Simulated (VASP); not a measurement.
# A VASP study of Bismuth (r2SCAN): structure first, properties next, part 2 of 4

How well does r2SCAN reproduce what experiment finds for Bismuth? The cell is relaxed first, and properties follow on it. The start is a cell from a database of measured crystal structures.

VASP 6.6.1, plane waves and PAW; the level of theory is named at each step.

So far. Step 2 (Relaxing cell and atoms (r2SCAN)): It ends with a largest force of 0.009 eV/Å and a pressure of -0.01 GPa. The volume lies +2.5 % from that of the database's start. The relaxed cell has a = 4.549, c = 12.146 Å (conventional setting).

**3. Second relaxation**

Level of this step: r2SCAN; plane waves and PAW (Bi_d) (VASP).

The basis stayed that of the start cell while the cell moved. A rerun from the cell reached resets it; the error of the finite cutoff stays.

File INCAR:

```
SYSTEM = Bi
PREC = Accurate
ENCUT = 400
EDIFF = 1E-06
NELM = 100
ISMEAR = 1
SIGMA = 0.2
LREAL = .FALSE.
ALGO = Normal
METAGGA = R2SCAN
LASPH = .TRUE.
NBANDS = 21
LORBIT = 11
LWAVE = .FALSE.
LCHARG = .FALSE.
KPAR = 2
IBRION = 2
NSW = 60
ISIF = 3
EDIFFG = -0.01
```

File POSCAR:

```
Bi
1.0
    2.2746609087      1.3132760880      4.0486720060
   -2.2746609087      1.3132760880      4.0486720060
    0.0000000000     -2.6265521759      4.0486720060
Bi
2
Direct
    0.2323331293      0.2323331293      0.2323331293
    0.7676668707      0.7676668707      0.7676668707
```

File KPOINTS:

```
Automatic mesh
0
Gamma
7 7 7
0 0 0
```

The projector-augmented-wave data sets are Bi_d (PBE family, release 64).

Command:

```console
> mpirun -np 2 vasp_std
```

The program printed:

```text
[banner, memory and clock lines left out]
running    2 mpi-ranks, on    1 nodes
 distrk:  each k-point on    1 cores,    2 groups
 distr:  one band on    1 cores,    1 groups

 POSCAR found type information on POSCAR Bi
 POSCAR found :  1 types and       2 ions
 [... a notice as in an earlier step ...]

 LDA part: xc-table for (None), standard interpolation
 POSCAR, INCAR and KPOINTS ok, starting setup
 FFT: planning ... GRIDC
 FFT: planning ... GRID_SOFT
 FFT: planning ... GRID
 WAVECAR not read
 entering main loop
       N       E                     dE             d eps       ncg     rms          rms(c)
DAV:   1     0.175190865172E+03    0.17519E+03   -0.14745E+04  1848   0.148E+03
DAV:   2    -0.999923849927E+02   -0.27518E+03   -0.26954E+03  1873   0.407E+02
DAV:   3    -0.123060080565E+03   -0.23068E+02   -0.22810E+02  2218   0.142E+02
DAV:   4    -0.123883192956E+03   -0.82311E+00   -0.82283E+00  2324   0.298E+01
DAV:   5    -0.123911589192E+03   -0.28396E-01   -0.28396E-01  2510   0.477E+00    0.145E+00
DAV:   6    -0.117012385659E+03    0.68992E+01   -0.18224E+00  2093   0.212E+01    0.953E-01
DAV:   7    -0.117013115097E+03   -0.72944E-03   -0.20327E-02  2197   0.153E+00    0.643E-01
DAV:   8    -0.117020851223E+03   -0.77361E-02   -0.56236E-02  2219   0.251E+00    0.179E-01
DAV:   9    -0.117019279759E+03    0.15715E-02   -0.51383E-03  2227   0.925E-01    0.678E-02
DAV:  10    -0.117019131217E+03    0.14854E-03   -0.15762E-03  2424   0.530E-01    0.245E-02
DAV:  11    -0.117019127420E+03    0.37974E-05   -0.63014E-05  2226   0.875E-02    0.122E-02
DAV:  12    -0.117019126723E+03    0.69700E-06   -0.19935E-05  2324   0.447E-02    0.248E-03
DAV:  13    -0.117019127199E+03   -0.47626E-06   -0.13920E-06  1415   0.137E-02
   1 F= -.11701913E+03 E0= -.11701927E+03  d E =-.117019E+03
 curvature:   0.00 expect dE= 0.000E+00 dE for cont linesearch  0.000E+00
 trial: gam= 0.00000 g(F)=  0.670E-05 g(S)=  0.319E-04 ort = 0.000E+00 (trialstep = 0.100E+01)
 search vector abs. value=  0.386E-04
 bond charge predicted
       N       E                     dE             d eps       ncg     rms          rms(c)
DAV:   1    -0.117019475219E+03   -0.34850E-03   -0.13547E-02  2188   0.143E+00    0.979E-02
DAV:   2    -0.117019221735E+03    0.25348E-03   -0.74536E-04  2138   0.397E-01    0.479E-02
DAV:   3    -0.117019150311E+03    0.71424E-04   -0.30701E-04  2557   0.251E-01    0.102E-02
DAV:   4    -0.117019148065E+03    0.22463E-05   -0.30925E-05  2104   0.592E-02    0.370E-03
DAV:   5    -0.117019147513E+03    0.55104E-06   -0.21642E-06  1204   0.240E-02
   2 F= -.11701915E+03 E0= -.11701928E+03  d E =-.203143E-04
 trial-energy change:   -0.000020  1 .order   -0.000025   -0.000039   -0.000012
 step:   1.4648(harm=  1.4648)  dis= 0.00059  next Energy=  -117.019155 (dE=-0.283E-04)
 reached required accuracy - stopping structural energy minimisation
```

Elapsed: 3.2 min, on 2 MPI ranks of AMD EPYC 7R43, shared host; peak memory 0.34 GiB; 6.4 min of CPU time.

From OUTCAR (step 3):

```text
  LATTYP: Found a trigonal (rhomboedric) cell.
 ALAT       =     4.8260254190
 COS(alpha) =     0.5556920197

The static configuration has the point symmetry D_3d.

 Found     44 irreducible k-points:

   ENCUT  =  400.0 eV  29.40 Ry    5.42 a.u.   7.87  7.87  7.87*2*pi/ulx,y,z

   NELECT =      30.0000    total number of electrons

 E-fermi :   5.9130

 k-point     1 :       0.0000    0.0000    0.0000
  band No.  band energies     occupation
    ...
     11      -7.6241      2.00000
     12      -1.8405      2.00000
     13       4.2522      2.00000
     14       4.6306      2.00000
     15       4.6306      2.00000
     16       8.3236     -0.00000
     17       8.8818     -0.00000
     18       8.8818     -0.00000
     19      12.0401      0.00000
     20      12.2259      0.00000
    ...

 k-point     2 :       0.1429    0.0000    0.0000
  band No.  band energies     occupation
    ...
     11      -7.4271      2.00000
     12      -2.2774      2.00000
     13       4.3322      2.00000
     14       4.5918      2.00000
     15       4.6128      2.00000
     16       7.9825     -0.00000
     17       8.2776     -0.00000
     18       8.5022     -0.00000
     19      11.4130      0.00000
     20      11.8897      0.00000
    ...

  Total       -0.0120076     -0.0120076      0.0179239      0.0000000      0.0000000      0.0000000
  in kB       -0.2648786     -0.2648786      0.3953873      0.0000000      0.0000000      0.0000000
  external PRESSURE =      -0.0447900 kB  Pullay stress =       0.0000000 kB

  energy-cutoff  :      400.00
  volume of cell :       72.63
      direct lattice vectors                 reciprocal lattice vectors
     2.274670924  1.313281871  4.052223610     0.219812015  0.126908526  0.082259363
    -2.274670924  1.313281871  4.052223610    -0.219812015  0.126908526  0.082259363
     0.000000000 -2.626563741  4.052223610     0.000000000 -0.253817052  0.082259363

 POSITION                                       TOTAL-FORCE (eV/Angst)
 -----------------------------------------------------------------------------------
      0.00000      0.00000      2.82480         0.000000     -0.000000     -0.004188
      0.00000      0.00000      9.33187         0.000000      0.000000      0.004188
 -----------------------------------------------------------------------------------
    total drift:                               -0.000000     -0.000000      0.000000

  FREE ENERGIE OF THE ION-ELECTRON SYSTEM (eV)
  ---------------------------------------------------
  free  energy   TOTEN  =      -117.0191475135 eV

  energy  without entropy=     -117.0195412261  energy(sigma->0) =     -117.01927875

 total charge
# of ion       s       p       d       tot
------------------------------------------
    1        1.491   1.375   9.898  12.764
    2        1.491   1.375   9.898  12.764
--------------------------------------------------
tot          2.982   2.750  19.796  25.529

[... 4 parts as in an earlier step ...]

[... 7 further parts left out ...]
```

CONTCAR:

```
Bi
   1.00000000000000
     2.2746709244049148    1.3132818705699585    4.0522236096036854
    -2.2746709244049148    1.3132818705699585    4.0522236096036854
     0.0000000000000000   -2.6265637410398286    4.0522236096036570
  Bi
     2
Direct
     0.2323662335233961    0.2323662335233961    0.2323662335233961
     0.7676337664766040    0.7676337664766040    0.7676337664766040
```

Little changed from the start: no atom moved by 0.005 Å and no cell edge by 0.1 %.

This step gave:

```yaml
free_energy_toten: -117.0191 eV
energy_at_zero_smearing: -117.0193 eV
fermi_energy: 5.913 eV
pressure: -0.004479 GPa
scf_cycles_over_all_ionic_steps: 18
```

It ends with a largest force of 0.004 eV/Å and a pressure of 0.00 GPa. The volume moved by only 0.09 %, so the volume is settled.

**4. Single point with fields (r2SCAN)**

A single point on the relaxed cell gives a clean self-consistent state, with density, ELF and potential written out.

INCAR: that of step 3 with these lines changed.

```diff
@@ -14,7 +14,5 @@
 LWAVE = .FALSE.
-LCHARG = .FALSE.
-KPAR = 2
-IBRION = 2
-NSW = 60
-ISIF = 3
-EDIFFG = -0.01
+LCHARG = .TRUE.
+ISIF = 2
+LELF = .TRUE.
+LVHAR = .TRUE.
```

File POSCAR:

```
Bi
1.0
    2.2746709244      1.3132818706      4.0522236096
   -2.2746709244      1.3132818706      4.0522236096
    0.0000000000     -2.6265637410      4.0522236096
Bi
2
Direct
    0.2323662335      0.2323662335      0.2323662335
    0.7676337665      0.7676337665      0.7676337665
```

KPOINTS is that of step 3.

Command:

```console
> mpirun -np 2 vasp_std
```

The program printed:

```text
[banner, memory and clock lines left out]
running    2 mpi-ranks, on    1 nodes
 distrk:  each k-point on    2 cores,    1 groups
 distr:  one band on    1 cores,    2 groups

 POSCAR found type information on POSCAR Bi
 POSCAR found :  1 types and       2 ions
 [... a notice as in an earlier step ...]

 LDA part: xc-table for (None), standard interpolation
|                                                                             |
|           W    W    AA    RRRRR   N    N  II  N    N   GGGG   !!!           |
|           W    W   A  A   R    R  NN   N  II  NN   N  G    G  !!!           |
|           W    W  A    A  R    R  N N  N  II  N N  N  G       !!!           |
|           W WW W  AAAAAA  RRRRR   N  N N  II  N  N N  G  GGG   !            |
|           WW  WW  A    A  R   R   N   NN  II  N   NN  G    G                |
|           W    W  A    A  R    R  N    N  II  N    N   GGGG   !!!           |
|                                                                             |
|     The number of bands has been changed from the values supplied in        |
|     The orbitals not found in the WAVECAR file will be initialized with     |
|     random numbers, which is usually adequate. For correlated               |
|     calculations, however, you should redo the groundstate calculation.     |
|     I found NBANDS = 21. Now, NBANDS = 22.                                  |
|                                                                             |

 POSCAR, INCAR and KPOINTS ok, starting setup
 FFT: planning ... GRIDC
 FFT: planning ... GRID_SOFT
 FFT: planning ... GRID
 WAVECAR not read
 entering main loop
       N       E                     dE             d eps       ncg     rms          rms(c)
DAV:   1     0.180048308688E+03    0.18005E+03   -0.14554E+04  1936   0.141E+03
DAV:   2    -0.984840003676E+02   -0.27853E+03   -0.27222E+03  1984   0.404E+02
DAV:   3    -0.123013984057E+03   -0.24530E+02   -0.24298E+02  2368   0.140E+02
DAV:   4    -0.123885001937E+03   -0.87102E+00   -0.87068E+00  2554   0.293E+01
DAV:   5    -0.123911868314E+03   -0.26866E-01   -0.26866E-01  2700   0.453E+00    0.145E+00
DAV:   6    -0.117012442943E+03    0.68994E+01   -0.18065E+00  2164   0.203E+01    0.955E-01
DAV:   7    -0.117013218345E+03   -0.77540E-03   -0.20288E-02  2388   0.147E+00    0.645E-01
DAV:   8    -0.117020939108E+03   -0.77208E-02   -0.54945E-02  2306   0.241E+00    0.179E-01
DAV:   9    -0.117019384790E+03    0.15543E-02   -0.49078E-03  2354   0.873E-01    0.711E-02
DAV:  10    -0.117019209850E+03    0.17494E-03   -0.17072E-03  2532   0.534E-01    0.255E-02
DAV:  11    -0.117019203056E+03    0.67935E-05   -0.71564E-05  2386   0.947E-02    0.123E-02
DAV:  12    -0.117019202469E+03    0.58744E-06   -0.20034E-05  2560   0.429E-02    0.251E-03
DAV:  13    -0.117019202935E+03   -0.46635E-06   -0.13934E-06  1610   0.123E-02
   1 F= -.11701920E+03 E0= -.11701933E+03  d E =0.393460E-03
```

The job ended after 2.1 min (2 MPI ranks; peak memory 0.26 GiB).

Parts of OUTCAR (step 4):

```text
  LATTYP: Found a trigonal (rhomboedric) cell.
 ALAT       =     4.8290116244
 COS(alpha) =     0.5562374518

The static configuration has the point symmetry D_3d.

 Found     44 irreducible k-points:

   k-points           NKPTS =     44   k-points in BZ     NKDIM =     44   number of bands    NBANDS=     22

   NELECT =      30.0000    total number of electrons

 E-fermi :   5.9131

 k-point     1 :       0.0000    0.0000    0.0000
  band No.  band energies     occupation
    ...
     11      -7.6241      2.00000
     12      -1.8405      2.00000
     13       4.2524      2.00000
     14       4.6306      2.00000
     15       4.6306      2.00000
     16       8.3237     -0.00000
     17       8.8818     -0.00000
     18       8.8818     -0.00000
     19      12.0403      0.00000
     20      12.2260      0.00000
    ...

 k-point     2 :       0.1429    0.0000    0.0000
  band No.  band energies     occupation
    ...
     11      -7.4271      2.00000
     12      -2.2774      2.00000
     13       4.3323      2.00000
     14       4.5918      2.00000
     15       4.6129      2.00000
     16       7.9825     -0.00000
     17       8.2777     -0.00000
     18       8.5022     -0.00000
     19      11.4130      0.00000
     20      11.8898      0.00000
    ...

  Total       -0.0160088     -0.0160088      0.0120927      0.0000000      0.0000000      0.0000000
  in kB       -0.3531421     -0.3531421      0.2667545      0.0000000      0.0000000      0.0000000
  external PRESSURE =      -0.1465099 kB  Pullay stress =       0.0000000 kB

 POSITION                                       TOTAL-FORCE (eV/Angst)
 -----------------------------------------------------------------------------------
      0.00000      0.00000      2.82480         0.000000     -0.000000     -0.001683
      0.00000      0.00000      9.33187         0.000000      0.000000      0.001683
 -----------------------------------------------------------------------------------
    total drift:                                0.000000     -0.000000      0.000000

  FREE ENERGIE OF THE ION-ELECTRON SYSTEM (eV)
  ---------------------------------------------------
  free  energy   TOTEN  =      -117.0192029350 eV

  energy  without entropy=     -117.0195963952  energy(sigma->0) =     -117.01933409

[... 5 parts as in an earlier step ...]

[... 7 further parts left out ...]
```

This step gave:

```
SCF cycles          : 13
bands               : 22
free energy (TOTEN) : -117.0192 eV
pressure            : -0.01465 GPa
```

Valence electrons inside each PAW sphere by angular momentum. Sphere charges, by row:

| atom | s (e) | p (e) | d (e) | tot (e) |
| --- | --- | --- | --- | --- |
| Bi1 | 1.491 | 1.375 | 9.898 | 12.76 |
| Bi2 | 1.491 | 1.375 | 9.898 | 12.76 |

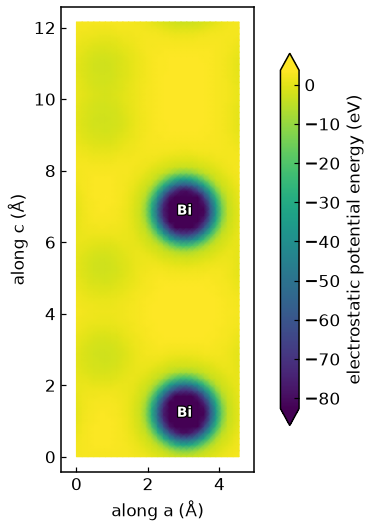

Electrostatic potential energy in the ac plane of the conventional cell at fractional y = 0.333, with atoms of Bi within 0.2 Å of it. With pseudopotentials it is smooth inside the atoms' cores, unlike the true potential.

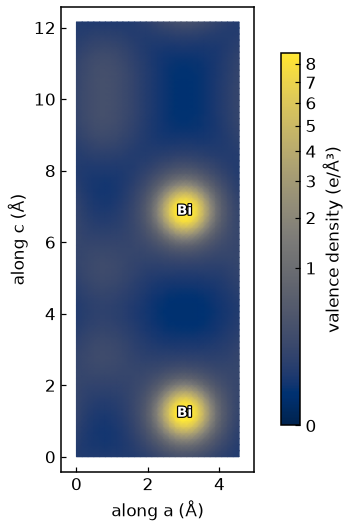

Valence density in the ac plane of the conventional cell at fractional y = 0.333, with atoms of Bi within 0.2 Å of it. It is the smooth field of the valence electrons, not physical close to the nuclei. The colour scale is stretched toward low values.

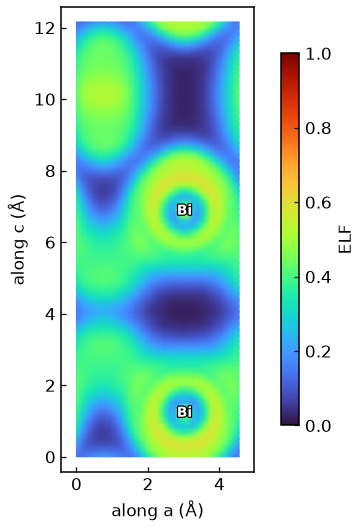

ELF in the ac plane of the conventional cell at fractional y = 0.333, with atoms of Bi within 0.2 Å of it. It is the smooth field of the valence electrons, not physical close to the nuclei.

In this run the pressure is -0.01 GPa, small enough to go on.

(Continued in part 3 of 4.)

[Lines on the potential files, build, host, timing and source positions are cut from VASP's logs without a mark.]

[Logs are printed without paths, hosts, clocks, repeated set-up lines and the standing remarks that a program may print on its own settings, such as how far it seeks lower states.]

[Hosts, paths, dates, database ids (printed as entryN), source tags and the programs' standing remarks are cut or masked in the printed files.]

[A measured line is paired with the nearest computed mode of its activity, which favours agreement.]

[In band tables of VASP the shares of atoms and orbitals are scaled to a sum of 1 inside the atoms' spheres.]
